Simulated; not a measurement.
# Single-point calculation of W4O

W4O (slab, 5 atoms in the cell), computed with DFT, LDA, plane waves, PAW, PAW set soft_1, no spin polarisation.

The structure derives from an entry of the Crystallography Open Database. Figures and captions count atoms from 1; the log counts them from 0 in places.

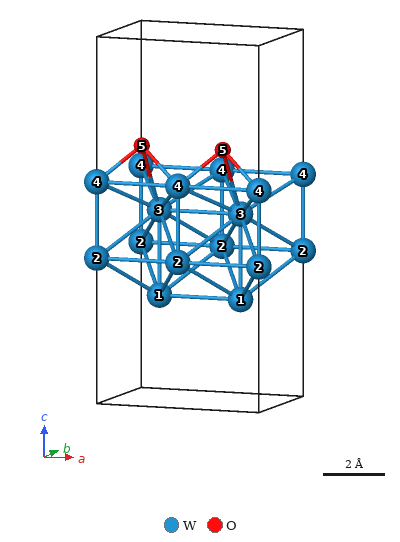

**Figure 1.** The structure (ball-and-stick view of the 2 × 1 repeat of the cell, with the vacuum cut short, seen slightly off an axis; atoms are numbered from 1 in the order of the input).

### The input
```yaml
crystal:
  lattice:
    - [2.8547213223, 0.0, 0.0]
    - [0.0, 4.0371856107, 0.0]
    - [0.0, 0.0, 19.4570327473]
  atoms:
    - { symbol: W, position: [0.5, 0.5, 0.2055811928] }
    - { symbol: W, position: [0.0, 0.0, 0.2789408195] }
    - { symbol: W, position: [0.5, 0.5, 0.351392669] }
    - { symbol: W, position: [0.0, 0.0, 0.4089540708] }
    - { symbol: O, position: [0.5, 0.1, 0.4718856586] }
basis:
  ecutrho_ratio: 6
kpoints:
  mp_grid: { grid: [9, 7, 1] }
hamiltonian:
  xc: lda
  pseudopotentials: { kind: paw, paw: { folder: soft_1 } }
scf:
  occupations: { method: gaussian, width: 0.1 }
output:
  forces: true
  eigenvalues: true
efield:
  axis: 3
  dipole_correction: true
  ramp_width: 0.04
```

Command:
```bash
dft run input.yaml --threads 2 --pin off --max-ram 6144MiB --backend cpu --events-out ev --progress --plain --runs-dir out
```

### Log
```
Warning: [file] the record states the generating functional pbe (its physics header spells it `PBE`), which answers neither for hamiltonian.xc's functional nor for the lda family's — results may be inconsistent (PPs are generated against a specific XC)
Warning: [file] the record states the generating functional pbe (its physics header spells it `PBE`), which answers neither for hamiltonian.xc's functional nor for the lda family's — results may be inconsistent (PPs are generated against a specific XC)
Engine: dft, aarch64-unknown-linux-gnu
Pseudopotentials: kind: paw
Pseudopotential: W, paw, valence charge 14, recommended cutoff 420 eV (normal), [file]
Pseudopotential: O, paw, valence charge 6, recommended cutoff 420 eV (normal), [file]
Functional definition: SPW92
  exchange = slater_x
  correlation = pw_c
Crystal: 5 atoms, lattice volume = 224.243 Å³
Basis set: ecut = 420 eV, 4409 PW (Γ)
Bands: 38, of which v1, the nominal top of the filled ones, is band 31 counted from 1 (30 counted from 0)
Symmetry: 2 space group operations
Space group: Pm (ITA 6), of the structure as read, at distance tolerance 6.1e-5 Å
k-points: 20 of 63 (time reversal used)
Non-local potential: W, projectors of the file, l = 0: 3, l = 1: 2, l = 2: 2, l = 3: 1
Non-local potential: O, projectors of the file, l = 0: 2, l = 1: 2, l = 2: 1
PAW form: soft (Blöchl's): semilocal exchange-correlation on the pseudo side does not see the compensation charge
PAW frozen core: W, regenerated for the run's functional, and the local potential with it (the file was generated under x = pbe(κ = 0.804, μ = 0.2195149727645171), c = pbe(β = 0.06672455060314922))
PAW frozen core: O, regenerated for the run's functional, and the local potential with it (the file was generated under x = pbe(κ = 0.804, μ = 0.2195149727645171), c = pbe(β = 0.06672455060314922))
PAW one-centre angular grid: W, 590 points (default); XC on 64 Gauss nodes
PAW one-centre angular grid: O, 110 points (default); XC on 64 Gauss nodes
Initial density: superposition of atomic densities (neutral atoms: chi_scale 0, normalization atom)
Initial wavefunctions: pseudopotential atomic-orbital guess
Functional: x = slater, c = lda
SCF iter   1: F=—  HF=-41076.506484 eV  |F-HF|=—  |Δ(HF+E_count)|=         —  Δρ=6.25e-2  dr2=3.91e1  ethr=3.10e-3  p=0.000 e·Å  D=6.16e-7 V/Å  ΔV_dip=-0.00 eV  dr2_dipole=8.81e0  V_vac-E_F(+/−)=7.49/7.49 eV  ⟨swp⟩=9.1  Hψ=3867  notcnv=0
efield: sawtooth ramp at fractional position 0.8187 (placed from the atoms, in the widest stretch of the axis that holds none; the zero of the levels goes with the place), width 0.0400; the density the first Hamiltonian is built on has a dipole p = 0.000 e·Å; the dipole correction subtracts the counter field D = 6.16e-7 V/Å, which shifts the + side's vacuum level by -0.00 eV against the − side's; the planar-averaged density in the ramp window peaks in size at 1.0e-6 e/Å³
preconditioner: auto → LDOS  [insulator: Δε(μ)=0.105 eV  Ē_g=6.648 eV  σ=0.100 eV  W_gap=0.52  n_scr=32 (ndim 8)  ℏωp=13.6 eV  f_vac=0.578  D(μ)=2.82/eV (n_scr^D=8)  ε∞_Penn≈5.2  β→1.0]
SCF iter   2: F=—  HF=-41084.794486 eV  |F-HF|=—  |Δ(HF+E_count)|=    8.29e0  Δρ=9.48e-2  dr2=2.75e2  ethr=3.10e-3  p=-0.442 e·Å  D=-3.57e-1 V/Å  ΔV_dip=6.95 eV  dr2_dipole=1.08e2  V_vac-E_F(+/−)=5.22/-1.73 eV  ⟨swp⟩=10.2  Hψ=3275  notcnv=0  defer=40  recentre
SCF iter   3: F=—  HF=-41073.230754 eV  |F-HF|=—  |Δ(HF+E_count)|=    1.16e1  Δρ=2.93e-2  dr2=1.21e1  ethr=3.10e-3  p=-0.063 e·Å  D=-5.12e-2 V/Å  ΔV_dip=1.00 eV  dr2_dipole=3.62e0  V_vac-E_F(+/−)=6.84/5.86 eV  ⟨swp⟩=8.5  Hψ=3250  notcnv=0  defer=26
SCF iter   4: F=—  HF=-41072.467290 eV  |F-HF|=—  |Δ(HF+E_count)|=   7.63e-1  Δρ=8.60e-3  dr2=9.00e-1  ethr=3.10e-3  p=0.017 e·Å  D=1.35e-2 V/Å  ΔV_dip=-0.26 eV  dr2_dipole=3.19e-2  V_vac-E_F(+/−)=6.79/7.04 eV  ⟨swp⟩=4.5  Hψ=1397  notcnv=0  defer=29
SCF iter   5: F=—  HF=-41072.360149 eV  |F-HF|=—  |Δ(HF+E_count)|=   1.07e-1  Δρ=5.19e-3  dr2=3.63e-1  ethr=1.45e-3  p=-0.058 e·Å  D=-4.72e-2 V/Å  ΔV_dip=0.92 eV  dr2_dipole=5.14e-2  V_vac-E_F(+/−)=6.51/5.58 eV  ⟨swp⟩=2.3  Hψ=1056  notcnv=0  defer=26
SCF iter   6: F=—  HF=-41072.347620 eV  |F-HF|=—  |Δ(HF+E_count)|=   1.25e-2  Δρ=2.54e-3  dr2=3.70e-2  ethr=5.86e-4  p=-0.187 e·Å  D=-1.51e-1 V/Å  ΔV_dip=2.93 eV  dr2_dipole=1.74e-2  V_vac-E_F(+/−)=6.28/3.36 eV  ⟨swp⟩=2.4  Hψ=1092  notcnv=0  defer=25
SCF iter   7: F=—  HF=-41072.340750 eV  |F-HF|=—  |Δ(HF+E_count)|=   6.87e-3  Δρ=1.09e-3  dr2=6.76e-3  ethr=5.97e-5  p=-0.171 e·Å  D=-1.38e-1 V/Å  ΔV_dip=2.68 eV  dr2_dipole=9.55e-4  V_vac-E_F(+/−)=6.27/3.60 eV  ⟨swp⟩=2.2  Hψ=1072  notcnv=0  defer=25
SCF iter   8: F=—  HF=-41072.338589 eV  |F-HF|=—  |Δ(HF+E_count)|=   2.16e-3  Δρ=5.07e-4  dr2=7.34e-4  ethr=1.09e-5  p=-0.131 e·Å  D=-1.05e-1 V/Å  ΔV_dip=2.05 eV  dr2_dipole=1.59e-4  V_vac-E_F(+/−)=6.30/4.25 eV  ⟨swp⟩=2.5  Hψ=1003  notcnv=0  defer=25
SCF iter   9: F=—  HF=-41072.338785 eV  |F-HF|=—  |Δ(HF+E_count)|=   1.96e-4  Δρ=1.96e-4  dr2=8.52e-5  ethr=1.18e-6  p=-0.123 e·Å  D=-9.94e-2 V/Å  ΔV_dip=1.93 eV  dr2_dipole=8.92e-6  V_vac-E_F(+/−)=6.30/4.37 eV  ⟨swp⟩=3.1  Hψ=1439  notcnv=0  defer=25
SCF iter  10: F=—  HF=-41072.338944 eV  |F-HF|=—  |Δ(HF+E_count)|=   1.59e-4  Δρ=9.13e-5  dr2=1.13e-5  ethr=1.37e-7  p=-0.125 e·Å  D=-1.01e-1 V/Å  ΔV_dip=1.97 eV  dr2_dipole=3.09e-7  V_vac-E_F(+/−)=6.30/4.33 eV  ⟨swp⟩=2.3  Hψ=1228  notcnv=0  defer=25
SCF iter  11: F=—  HF=-41072.338951 eV  |F-HF|=—  |Δ(HF+E_count)|=   7.43e-6  Δρ=3.99e-5  dr2=2.53e-6  ethr=1.82e-8  p=-0.126 e·Å  D=-1.01e-1 V/Å  ΔV_dip=1.97 eV  dr2_dipole=3.53e-8  V_vac-E_F(+/−)=6.30/4.33 eV  ⟨swp⟩=2.8  Hψ=1420  notcnv=0  defer=25
SCF iter  12: F=—  HF=-41072.338953 eV  |F-HF|=—  |Δ(HF+E_count)|=   1.42e-6  Δρ=1.36e-5  dr2=2.47e-7  ethr=4.08e-9  p=-0.126 e·Å  D=-1.01e-1 V/Å  ΔV_dip=1.97 eV  dr2_dipole=3.44e-9  V_vac-E_F(+/−)=6.30/4.33 eV  ⟨swp⟩=2.5  Hψ=1314  notcnv=0  defer=25
SCF iter  13: F=-41072.338953 eV  HF=-41072.338953 eV  |F-HF|=9.19e-8  |Δ(HF+E_count)|=   3.55e-7  Δρ=5.26e-6  dr2=4.37e-8  ethr=1.61e-10  p=-0.126 e·Å  D=-1.01e-1 V/Å  ΔV_dip=1.97 eV  dr2_dipole=1.57e-9  V_vac-E_F(+/−)=6.30/4.33 eV  ⟨swp⟩=17.9  Hψ=4514  notcnv=0
SCF 1 converged in 13 iterations: F = -41072.338953 eV  dr2 = 4.37e-8
  greatest PAW one-centre occupation: 0.999 electrons in one spin orbital (limit 2), on the W atom at site 3 (counted from 0), in its partial waves of l = 0
```

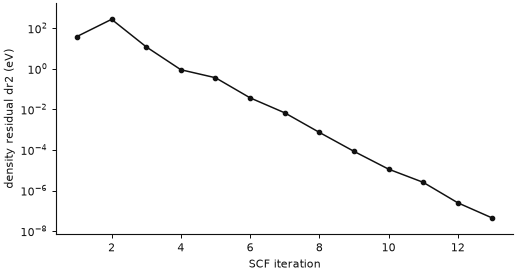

**Figure 2.** Convergence of the self-consistent field: density residual dr2 against the SCF iteration. The residual comes down, with one marked jump up, by a factor of about 7, at step 2.

```
SCF converged after 13 iterations
Free energy (F): -41072.338953 eV
Harris-Foulkes:  -41072.338953 eV  (|F-HF|=9.19e-8)
Internal energy: -41072.314071 eV  (E = F + TS)
E sigma→0 (E₀):  -41072.326512 eV
Entropy (-TS):   -0.024882 eV (-4.976 meV/atom)
Fermi energy:    2.811192 eV
Dipole field:    D = -0.101454 V/Å  (p = -0.125726 e·Å, saw-weighted, corrected)
Work function:   Φ+ = 6.3021 eV   Φ− = 4.3281 eV
Levels:          The Fermi level and band energies are counted from a zero that moves with the ramp; work functions are not
--- Per-component energies (eV) ---
  E_band       = -1448.397291
  E_kinetic    = 1852.717004
  E_local      = -49743.995082  (includes V_loc(G=0)·N_el)
  E_nonlocal   = -21.695839
  E_hartree    = 24094.851363
  E_xc         = -1128.101042
  E_vxc        = -1008.968549  (∫ρ·V_xc dr)
  E_paw        = -33449.930514  (= ΣΔE_a)
  E_vpaw       = -714.707909  (= ΣTr[D̂ρ^β])
  E_aug_tail   = 0.000232  (compensation charges beyond the density's cutoff)
  E_efield     = 0.006378  (sawtooth field / dipole correction)
  E_vefield    = -1.451935  (∫n·V_field dr)
  E_ewald      = 17322.603512
  E_core_change = 1.229919  (= ΣΔE_core)
  E_smearing   = -0.024882  (= −TS)
  E_closure    = 0.000000  (closes the sum)
  Σ components = -41072.338953   (vs F -41072.338953, Δ=0.00e0)
--- Forces (eV/Å), atoms counted from 1 ---
  atom   1  W      0.00000000     0.02169087     3.17874949
  atom   2  W      0.00000000    -0.00752723    -3.43372736
  atom   3  W      0.00000000    -0.33704578    -1.39647012
  atom   4  W      0.00000000     0.52272946     2.62446863
  atom   5  O      0.00000000    -0.19984545    -0.97292604
  max |Σ_I F_I| component: 9.46e-5 eV/Å
--- Band table (eV; the first three rows and the last of 20) ---
  k-point 0: bands = ["-71.1485", "-71.0409", "-70.7538", "-70.5964", "-35.7660", "-35.6688", "-35.3537", "-35.3312", "-35.3295", "-34.9839", "-34.8833", "-34.8591", "-34.6751", "-34.6197", "-34.4762", "-34.3946", "-15.9757", "-5.1340", "-3.6933", "-2.5353", "-2.4057", "-1.8285", "-1.5394", "-0.7267", "0.5868", "0.8581", "1.3153", "1.6620", "2.0141", "2.0669", "2.7822", "3.0689", "3.3544", "3.7830", "4.1743", "4.2165", "5.6032", "5.6904"]
  k-point 1: bands = ["-71.1468", "-71.0401", "-70.7536", "-70.5992", "-35.8134", "-35.6068", "-35.4369", "-35.3204", "-35.2795", "-34.9705", "-34.8736", "-34.8430", "-34.6798", "-34.6041", "-34.4913", "-34.4302", "-15.9692", "-4.8942", "-3.6652", "-2.5306", "-2.4132", "-1.9610", "-1.5529", "-0.6381", "0.5584", "0.9608", "1.3213", "1.6994", "2.1119", "2.4309", "2.7413", "3.1790", "3.2253", "3.4975", "3.9819", "4.9370", "5.2006", "5.4417"]
  k-point 2: bands = ["-71.1428", "-71.0384", "-70.7531", "-70.6055", "-35.8683", "-35.5557", "-35.4796", "-35.2993", "-35.2611", "-34.9636", "-34.8480", "-34.7622", "-34.6917", "-34.6040", "-34.5284", "-34.5060", "-15.9547", "-4.2662", "-3.5875", "-2.5873", "-2.4292", "-2.1825", "-1.6211", "-0.3377", "0.6050", "1.1918", "1.3360", "1.6809", "2.3138", "2.6315", "2.7648", "3.1248", "3.5278", "3.6787", "3.8765", "4.2780", "4.9595", "5.0187"]
  k-point 19: bands = ["-71.0998", "-71.0035", "-70.7179", "-70.5763", "-36.1454", "-35.7105", "-35.6209", "-35.4897", "-35.4475", "-35.2710", "-35.0165", "-34.9414", "-34.8185", "-34.6772", "-34.6261", "-34.5395", "-15.6339", "-3.3580", "-3.0438", "-1.7059", "-1.3202", "-1.1666", "-0.2964", "-0.1712", "0.2418", "1.0099", "1.2987", "1.7554", "1.9965", "2.2468", "2.5489", "3.1281", "3.9565", "4.3491", "4.6606", "4.9201", "5.2578", "5.8825"]
```

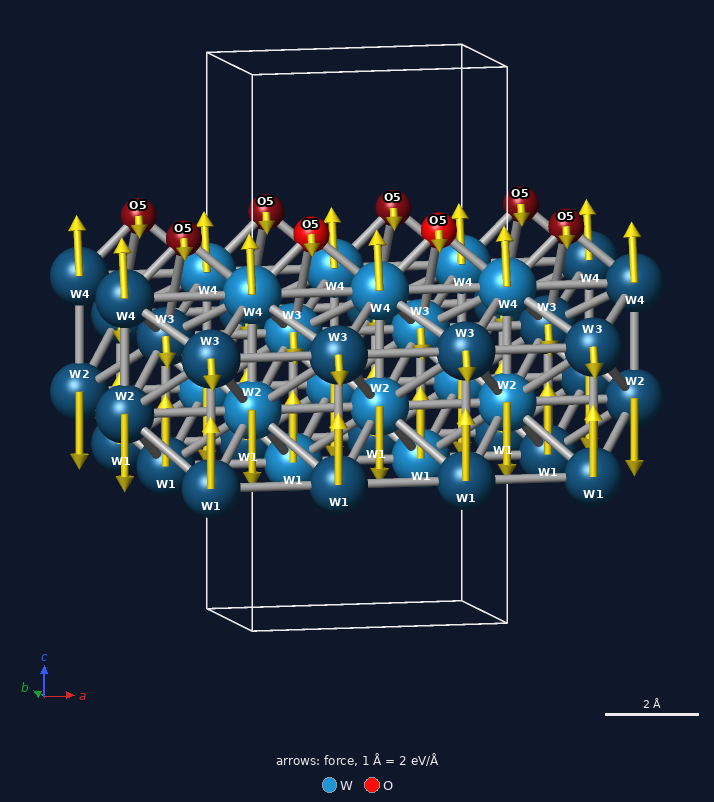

**Figure 3.** Forces on the atoms as yellow arrows (ball-and-stick view of the 2 × 1 repeat of the cell, with the vacuum cut short, seen slightly off an axis; neighbours outside the cell are drawn fainter; atoms are numbered from 1 in the order of the input). The largest act on W2 (3.43 eV/Å); W1 (3.18 eV/Å); W4 (2.68 eV/Å); W3 (1.44 eV/Å). The geometry is not a stationary point of this energy.

### Key numbers

- outcome: converged
- electrons treated: 62
- free energy: −41072.3390 eV
- Fermi energy: 2.811 eV
- gap on the k-point mesh: none (metallic)
- largest force (length of the vector): 3.434 eV/Å
- hardware: 2 threads of Arm Neoverse V1, 24 GiB of memory available, shared host
- wall time: 13 s (CPU time 24 s)
- peak memory: 0.47 GiB

Settings chosen away from the usual ones: basis.ecutrho_ratio set to 6; hamiltonian.xc set to lda (from pbe); basis.ecutwfc removed. Notes on the run: the PAW datasets were made with another functional. Spin–orbit coupling is left out, which matters for W.
